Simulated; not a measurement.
# SiC: random displacements, part 2 of 2

This session takes SiC and sets out to see what random moves of the atoms cost.

DFT PBE, scalar-relativistic, plane waves, PAW. The steps go on from the part before.

### Step 8. At rms move = 0.182 Å

Input file input.yaml:

```yaml
crystal:
  lattice:
    - [3.0655219502, 0.0105562398, -0.0062592766]
    - [-1.5236190032, 2.6443850554, -7.0051e-05]
    - [-0.0204945482, -0.0120973816, 10.0286372773]
  atoms:
    - { symbol: Si, position: [0.6649800498, 0.3011498975, 0.9239559746] }
    - { symbol: Si, position: [0.3085133641, 0.6589011951, 0.4171012343] }
    - { symbol: Si, position: [0.0484459, 0.050176706, 0.6943716124] }
    - { symbol: Si, position: [0.0061006297, 0.0296472272, 0.1999301803] }
    - { symbol: C, position: [0.7023476741, 0.3595524386, 0.7314016426] }
    - { symbol: C, position: [0.3398527413, 0.6501933496, 0.2641698974] }
    - { symbol: C, position: [-0.0814088426, -0.0543146749, 0.5090218724] }
    - { symbol: C, position: [0.0111684836, 0.004693861, 0.012045586] }
basis:
  ecutwfc: 420
kpoints:
  mp_grid: { grid: [12, 12, 4] }
hamiltonian:
  xc: pbe
scf:
  occupations: { method: gaussian, width: 0.05 }
output:
  forces: true
  stress: true
  eigenvalues: true
```

Command:

```bash
$ dft run input.yaml --threads 2 --pin off --max-ram 5120MiB --backend cpu --events-out ev --progress --plain --runs-dir out
```

The log of the run, cut to the lines that bear on the results:

```text
[...]
SCF converged after 7 iterations
Free energy (F): -3544.607135 eV
[...]
E sigma→0 (E₀):  -3544.606771 eV
Entropy (-TS):   -0.000730 eV (-0.091 meV/atom)
Fermi energy:    11.684472 eV
[...]
--- Forces (eV/Å), atoms counted from 1 ---
  atom   1  Si    -0.23095494     1.28592688     3.81662477
  atom   2  Si    -1.64798172    -0.70561988    16.45828543
  atom   3  Si    -0.42201689    -2.05464288    -4.55843775
  atom   4  Si     0.75081162    -2.49992661    -2.18023812
  atom   5  C     -0.19134329     1.06952497     4.21558017
  atom   6  C     -0.01443245     2.30473581   -11.59572773
  atom   7  C      1.62511866     1.41211458    -3.29240639
  atom   8  C      0.13076474    -0.81210234    -2.86368053
[...]
--- Stress (GPa, compression-positive) ---
        8.737645      -1.409252      -1.370799
       -1.409250      10.155636       3.371968
       -1.370797       3.371970      28.502371
  P = ⅓ Tr σ = 15.7986 GPa (157.986 kbar)
--- Band table (eV; the first three rows and the last of 292) ---
  k-point 0: bands = ["-6.3733", "-5.7060", "-3.8426", "-1.6342", "0.6387", "4.6174", "5.5632", "7.1957", "7.4723", "8.0886", "8.1372", "9.4784", "9.7469", "10.4212", "10.8703", "11.8122", "14.2850", "14.7471", "15.2853", "15.8021", "16.1724", "16.6139", "16.7420", "16.9622"]
[...]
```

It took 21 s on 2 threads of Arm Neoverse V2, shared host; peak memory 0.68 GiB.

### Step 9. rms move = 0.288 Å

Input file input.yaml:

```yaml
crystal:
  lattice:
    - [3.0756941497, 0.0, 0.0]
    - [-1.5378470748, 2.6636292679, 0.0]
    - [0.0, 0.0, 10.07064648]
  atoms:
    - { symbol: Si, position: [0.7559732075, 0.3464577833, 0.9348296822] }
    - { symbol: Si, position: [0.2728132803, 0.6774309889, 0.425539005] }
    - { symbol: Si, position: [-0.0844619088, -0.0713313623, 0.66875571] }
    - { symbol: Si, position: [0.1706151943, 0.1114251275, 0.2029202315] }
    - { symbol: C, position: [0.6076101285, 0.2696355926, 0.7636058987] }
    - { symbol: C, position: [0.2858878414, 0.626505002, 0.265834496] }
    - { symbol: C, position: [-0.0055911747, 0.0813154768, 0.4850702329] }
    - { symbol: C, position: [-0.0028465684, -0.0414386088, 0.0054427437] }
basis:
  ecutwfc: 420
kpoints:
  mp_grid: { grid: [12, 12, 4] }
hamiltonian:
  xc: pbe
scf:
  occupations: { method: gaussian, width: 0.05 }
output:
  forces: true
  stress: true
  eigenvalues: true
```

Command:

```bash
$ dft run input.yaml --threads 2 --pin off --max-ram 5120MiB --backend cpu --events-out ev --progress --plain --runs-dir out
```

The log of the run, cut to the lines that bear on the results:

```text
Warning: RAYON_NUM_THREADS=2 ignored (pool sized by the plan → 2); use --threads N
[...]
Pseudopotentials: kind: paw
Pseudopotential: Si, paw, valence charge 4, recommended cutoff 420 eV (normal), Si.paw
Pseudopotential: C, paw, valence charge 4, recommended cutoff 420 eV (normal), C.paw
Functional definition: PBE
[...]
Crystal: 8 atoms, lattice volume = 82.504 Å³
Basis set: ecut = 420 eV, 1605 PW (Γ), exchange–correlation on 48×48×144 points (8 copies of the dense FFT grid, shifted against one another)
Bands: 24, of which v1, the nominal top of the filled ones, is band 16 counted from 1 (15 counted from 0)
Symmetry: 1 space group operations
Space group: P1 (ITA 1), of the structure as read, at distance tolerance 4.4e-5 Å
k-points: 292 of 576 (time reversal used)
[...]
SCF converged after 7 iterations
Free energy (F): -3543.324183 eV
[...]
E sigma→0 (E₀):  -3543.324076 eV
Entropy (-TS):   -0.000214 eV (-0.027 meV/atom)
Fermi energy:    11.143196 eV
[...]
--- Forces (eV/Å), atoms counted from 1 ---
  atom   1  Si    -1.83301458    -1.86509768     2.18859667
  atom   2  Si     0.50701888     4.43009242     5.80071069
  atom   3  Si     0.57015907     1.07088765     4.32601916
  atom   4  Si     0.14328737    -8.07313161    -7.04169452
  atom   5  C     -0.22712435     0.06711555    -6.19324487
  atom   6  C     -0.87323644     7.00316183    -3.45373779
  atom   7  C     -0.29581618    -5.30788116     2.59051646
  atom   8  C      2.00872379     2.67486886     1.78281332
[...]
--- Stress (GPa, compression-positive) ---
        4.141183      -6.632417      -4.321768
       -6.632422      26.264206       3.143322
       -4.321769       3.143319      25.359443
  P = ⅓ Tr σ = 18.5883 GPa (185.883 kbar)
--- Band table (eV; the first three rows and the last of 292) ---
[... band rows left out ...]
[...]
```

Wall time 21 s (2 threads of Arm Neoverse V2, shared host); peak memory 0.69 GiB.

### Step 10. Point rms move = 0.212 Å

Input file input.yaml:

```yaml
crystal:
  lattice:
    - [3.0580829426, 0.0212865152, 0.0138907761]
    - [-1.5106068083, 2.6639914971, -0.0211967582]
    - [0.0454821216, -0.0538815639, 10.0020410321]
  atoms:
    - { symbol: Si, position: [0.7103267101, 0.3210814517, 0.9211642381] }
    - { symbol: Si, position: [0.4195706042, 0.7594404818, 0.4371152662] }
    - { symbol: Si, position: [-0.1215442877, -0.0571559456, 0.667434465] }
    - { symbol: Si, position: [0.0016710303, -0.0345818977, 0.1966572469] }
    - { symbol: C, position: [0.6634064193, 0.329819667, 0.7489852875] }
    - { symbol: C, position: [0.3055852735, 0.6713721785, 0.2547663521] }
    - { symbol: C, position: [0.0199694618, 0.03209357, 0.5060345285] }
    - { symbol: C, position: [0.0010147884, -0.0220695057, 0.0198406157] }
basis:
  ecutwfc: 420
kpoints:
  mp_grid: { grid: [12, 12, 4] }
hamiltonian:
  xc: pbe
scf:
  occupations: { method: gaussian, width: 0.05 }
output:
  forces: true
  stress: true
  eigenvalues: true
```

Command:

```bash
$ dft run input.yaml --threads 2 --pin off --max-ram 5120MiB --backend cpu --events-out ev --progress --plain --runs-dir out
```

The log of the run, cut to the lines that bear on the results:

```text
Warning: RAYON_NUM_THREADS=2 ignored (pool sized by the plan → 2); use --threads N
[...]
Pseudopotentials: kind: paw
Pseudopotential: Si, paw, valence charge 4, recommended cutoff 420 eV (normal), Si.paw
Pseudopotential: C, paw, valence charge 4, recommended cutoff 420 eV (normal), C.paw
Functional definition: PBE
[...]
Crystal: 8 atoms, lattice volume = 81.801 Å³
Basis set: ecut = 420 eV, 1587 PW (Γ), exchange–correlation on 48×48×144 points (8 copies of the dense FFT grid, shifted against one another)
Bands: 24, of which v1, the nominal top of the filled ones, is band 16 counted from 1 (15 counted from 0)
Symmetry: 1 space group operations
Space group: P1 (ITA 1), of the structure as read, at distance tolerance 4.3e-5 Å
k-points: 292 of 576 (time reversal used)
[...]
SCF converged after 7 iterations
Free energy (F): -3545.020240 eV
[...]
E sigma→0 (E₀):  -3545.019903 eV
Entropy (-TS):   -0.000675 eV (-0.084 meV/atom)
Fermi energy:    11.141640 eV
[...]
--- Forces (eV/Å), atoms counted from 1 ---
  atom   1  Si    -0.84848981     0.04001480     6.99766830
  atom   2  Si    -3.06781826    -2.74806371    -0.80656184
  atom   3  Si     2.15210734     0.31033870     6.95502065
  atom   4  Si    -3.86274231     2.58966426    -1.35845665
  atom   5  C     -1.80809570    -0.30516987    -3.18864573
  atom   6  C      4.42150148    -2.07279199     1.92756245
  atom   7  C      2.43475608     2.16649093    -4.58783602
  atom   8  C      0.57875141     0.01946885    -5.93872051
[...]
--- Stress (GPa, compression-positive) ---
       14.442003      -5.534643       2.408762
       -5.534642       1.256638      -1.170987
        2.408759      -1.170984      29.913485
  P = ⅓ Tr σ = 15.2040 GPa (152.040 kbar)
--- Band table (eV; the first three rows and the last of 292) ---
[... band rows left out ...]
[...]
```

Wall time 21 s (2 threads of Arm Neoverse V2, shared host); peak memory 0.69 GiB.

### Step 11. rms move = 0.347 Å

Input file input.yaml:

```yaml
crystal:
  lattice:
    - [3.0405829296, 0.0176943676, 0.0338698057]
    - [-1.504967693, 2.6708437887, -0.050392419]
    - [0.1108988161, -0.1264961387, 10.0887494949]
  atoms:
    - { symbol: Si, position: [0.7533874021, 0.4684998398, 0.9119040442] }
    - { symbol: Si, position: [0.2949598161, 0.6876662271, 0.4425709498] }
    - { symbol: Si, position: [0.0200375476, 0.0495279814, 0.6826214263] }
    - { symbol: Si, position: [-0.0190383403, -0.0050521329, 0.1959148191] }
    - { symbol: C, position: [0.6402068758, 0.246722112, 0.793879368] }
    - { symbol: C, position: [0.4067709513, 0.627614348, 0.2264158932] }
    - { symbol: C, position: [0.0753738387, 0.0708032538, 0.5070650827] }
    - { symbol: C, position: [-0.1716980914, -0.1457816292, -0.0083735833] }
basis:
  ecutwfc: 420
kpoints:
  mp_grid: { grid: [12, 12, 4] }
hamiltonian:
  xc: pbe
scf:
  occupations: { method: gaussian, width: 0.05 }
output:
  forces: true
  stress: true
  eigenvalues: true
```

Command:

```bash
$ dft run input.yaml --threads 2 --pin off --max-ram 5120MiB --backend cpu --events-out ev --progress --plain --runs-dir out
```

The log of the run, cut to the lines that bear on the results:

```text
Warning: RAYON_NUM_THREADS=2 ignored (pool sized by the plan → 2); use --threads N
[...]
Pseudopotentials: kind: paw
Pseudopotential: Si, paw, valence charge 4, recommended cutoff 420 eV (normal), Si.paw
Pseudopotential: C, paw, valence charge 4, recommended cutoff 420 eV (normal), C.paw
Functional definition: PBE
[...]
Crystal: 8 atoms, lattice volume = 82.176 Å³
Basis set: ecut = 420 eV, 1591 PW (Γ), exchange–correlation on 48×48×144 points (8 copies of the dense FFT grid, shifted against one another)
Bands: 24, of which v1, the nominal top of the filled ones, is band 16 counted from 1 (15 counted from 0)
Symmetry: 1 space group operations
Space group: P1 (ITA 1), of the structure as read, at distance tolerance 4.3e-5 Å
k-points: 292 of 576 (time reversal used)
[...]
SCF converged after 9 iterations
Free energy (F): -3529.551612 eV
[...]
E sigma→0 (E₀):  -3529.550436 eV
Entropy (-TS):   -0.002351 eV (-0.294 meV/atom)
Fermi energy:    11.019470 eV
[...]
--- Forces (eV/Å), atoms counted from 1 ---
  atom   1  Si     9.26628815   -10.76196721    16.10335078
  atom   2  Si     4.19296693    -0.42542069    -2.49544046
  atom   3  Si     0.73706994    -0.37966250     4.81791434
  atom   4  Si     7.21010614     1.80041245    -6.65422495
  atom   5  C     -1.41757010   -13.80923527   -37.37616244
  atom   6  C     -8.70940480    -2.25171343     5.77746600
  atom   7  C     -3.65240552    -0.02196041    -0.28804272
  atom   8  C     -7.62705965    25.84954180    20.11513443
[...]
--- Stress (GPa, compression-positive) ---
       21.706312      -6.804340     -23.578250
       -6.804378      82.508638      65.963141
      -23.578301      65.963128      99.125562
  P = ⅓ Tr σ = 67.7802 GPa (677.802 kbar)
--- Band table (eV; the first three rows and the last of 292) ---
[... band rows left out ...]
[...]
```

Run time: 25 s. Hardware: 2 threads of Arm Neoverse V2, shared host; peak memory 0.69 GiB.

### Step 12. All points together

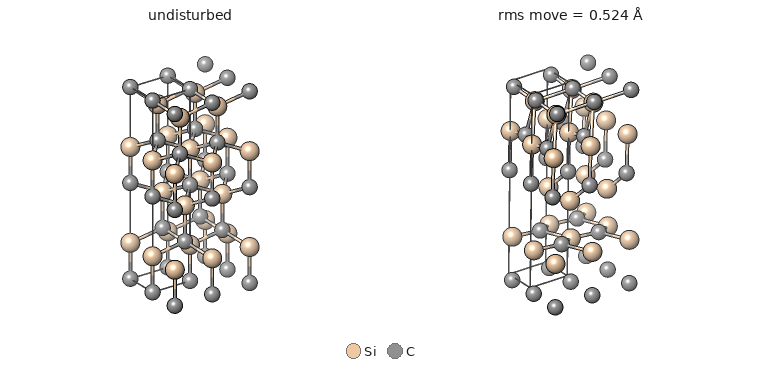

The undisturbed cell and the costliest point of the scan, at one scale, with neighbouring cells.

The scan, with free energies counted from the undisturbed cell:

```csv
rms move (Å),ΔE (meV/atom),largest force (eV/Å),shortest distance (Å),pressure (GPa),gap on the mesh (eV)
0.000,0.0,0.01,1.88,3.9,2.23
0.182,502.7,16.56,1.54,15.8,0.00
0.212,451.0,7.29,1.66,15.2,0.00
0.244,986.3,23.45,1.41,26.0,0.00
0.288,663.1,10.71,1.57,18.6,0.03
0.321,1623.5,28.99,1.37,47.9,0.00
0.347,2384.6,39.87,1.32,67.8,0.00
0.353,1558.7,16.32,1.48,38.7,0.00
0.524,3062.6,43.47,1.29,79.1,0.00
```

Where the gap reads zero, the mesh chosen for the insulator is on the coarse side.

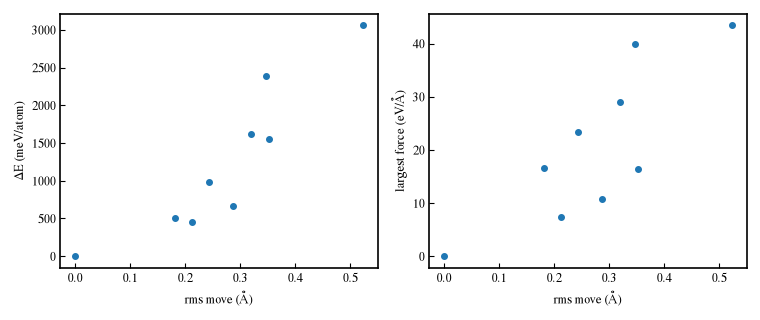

ΔE and largest force along the scan.

### Step 13. Results

The summary covers parts 1 to 2.

```
      quantity                                      value
costliest cell  3062.6 meV/atom at an rms move of 0.524 Å
```

The cost runs from 451.0 to 3062.6 meV/atom. Energy over the square of the rms move lies between 8.0 and 19.7 eV/Å² per atom; a harmonic solid under isotropic random moves would keep it roughly constant, while strain and close contacts change it. The gap on the mesh, 2.23 eV at the start, reads zero at rms move = 0.182. Where forces pass 15 eV/Å atoms stand far too close, the PAW spheres overlap strongly and those numbers are rough.
